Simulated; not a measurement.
# Reflectivity of PbO

Litharge (PbO), space group P4/nmm (No. 129); a = 3.990 Å and c = 5.010 Å. The response was computed with PBE, from independent transitions between the bands, on a mesh of 4 × 4 × 4 k-points, with Gaussian lines of 0.25 eV full width. The curve follows from the dielectric function for the field across the optic axis.

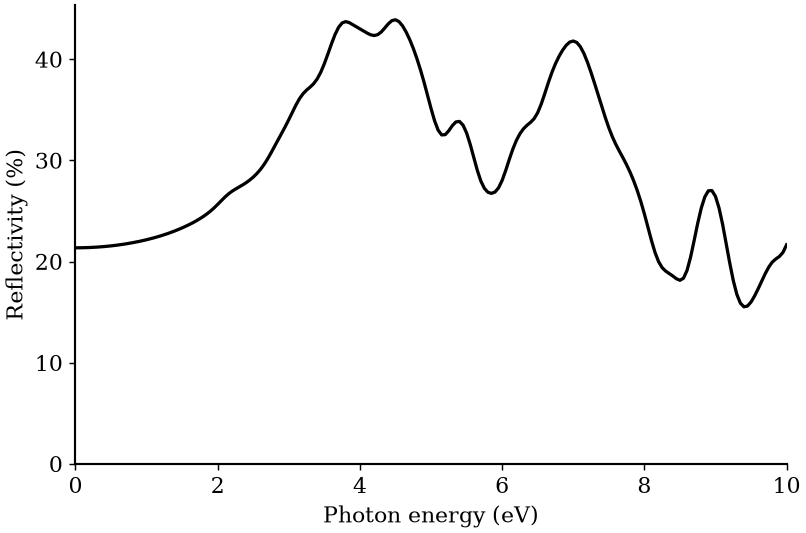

At normal incidence a surface in air reflects 22.2 % of light of 1.0 eV.

Small bumps, above all near the onset, can be left over from the k-mesh. The attraction between electron and hole is left out; it would move strength to lower energies. Local fields are left out too. The smallest gap of all, 1.15 eV on the mesh, is indirect; the weak absorption that sets in there needs phonons and is missing here. PBE as a rule gives too small a gap, while the missing spin–orbit coupling, sizeable for Pb, as a rule widens it.

Run time: 7.9 s on 4 threads of Arm Neoverse V2, shared host (SCF and optical response, PBE, PbO, 4 atoms, k-mesh 6×6×5, cutoff 420 eV, dense mesh 4×4×4).
